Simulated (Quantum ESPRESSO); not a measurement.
# Simulated emission lines of square MgCl₂ monolayer stretched by 2 %

Square MgCl₂ monolayer stretched by 2 %; a = 4.012 Å in the plane. Calculated in Quantum ESPRESSO with the PBEsol functional (a plane-wave cutoff of 544 eV and 8 × 8 × 1 k-points). Each emission line was made from the density of states around the emitting atom, broadened by 0.2 eV (Gaussian, full width), by the core hole's lifetime and by 0.05 eV more for each eV of depth, for the lifetime of the hole that is left in the band, without transition matrix elements; energies count from the valence-band top, not from the core level.

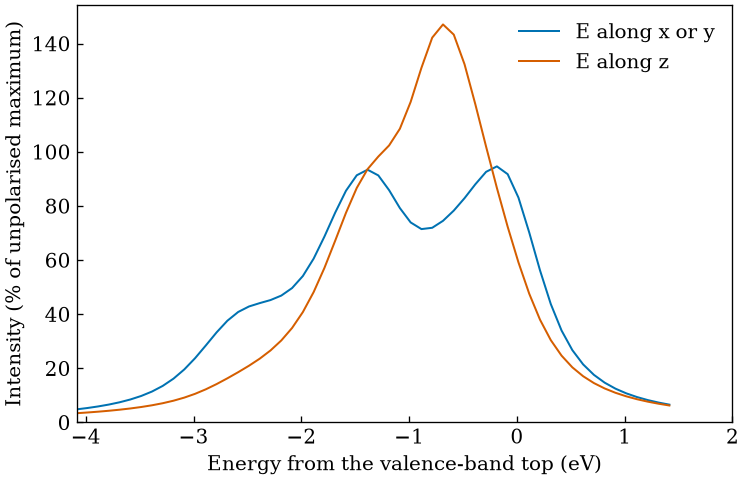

Peaks of over 60 % of a curve's maximum lie at −1.4 and −0.2 eV with E along x or y; −0.7 eV with E along z. The Cl K-beta line shows p states of Cl, and light polarised along an axis picks the p orbitals that point along it. The difference between the curves is the anisotropy of these orbitals in the crystal.

Measured cost of this study's runs, whether or not they are used above (PBEsol, MgCl2, 3 atoms, k-mesh 8×8×1, cutoff 544.2 eV), all on 4 MPI ranks of Intel Xeon at 2.50GHz (Skylake/Cascade Lake), shared host:

| program | run | wall time |
| --- | --- | --- |
| Quantum ESPRESSO's pw.x | SCF | 58 s |
| Quantum ESPRESSO's projwfc.x | projections | 2.8 s |

Each time is that of one step. Some steps read the files of earlier runs, which need not all be listed here.

[This study's Quantum ESPRESSO runs used version 7.5.]
